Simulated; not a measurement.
# Density of states of InSe monolayer stretched by 1 %

InSe monolayer stretched by 1 %; a = 4.040 Å in the plane. A PBEsol calculation by the program (a plane-wave cutoff of 420 eV and 6 × 6 × 1 k-points). The curves are smoothed (Gaussian, σ = 0.3 eV). Zero is the top of the valence band.

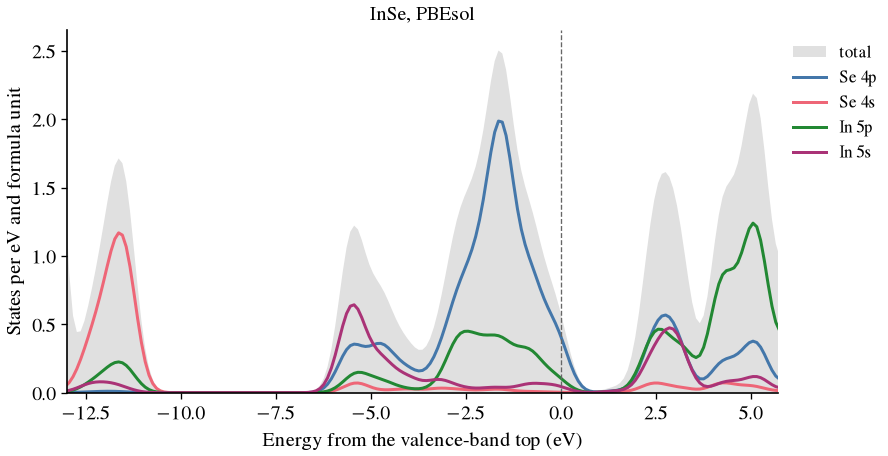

**What are the lowest empty states made of?** A mix of Se 4p (34 %), In 5p (32 %) and In 5s (24 %), counted over 1.5 eV from the edge.

**Which shell gives the states between −12.7 and −11.1 eV, and how many electrons per formula unit do they hold?** Mainly Se 4s (68 %) with In 4d (14 %) and In 5p (13 %); 2 electrons.

**Which shell makes up most of the top of the valence band?** Mostly Se 4p (70 %) with In 5p (22 %), counted over the uppermost 1 eV.

PBEsol as a rule gives too small a gap. Spin–orbit coupling is left out; with Se and In it would split and shift some states.

Cost of the run (SCF, states at listed k-points and DOS, PBEsol, InSe, 4 atoms, k-mesh 6×6×1, cutoff 420 eV): 23 s of wall time on 4 threads of Intel Xeon at 2.50GHz (Skylake/Cascade Lake), shared host.
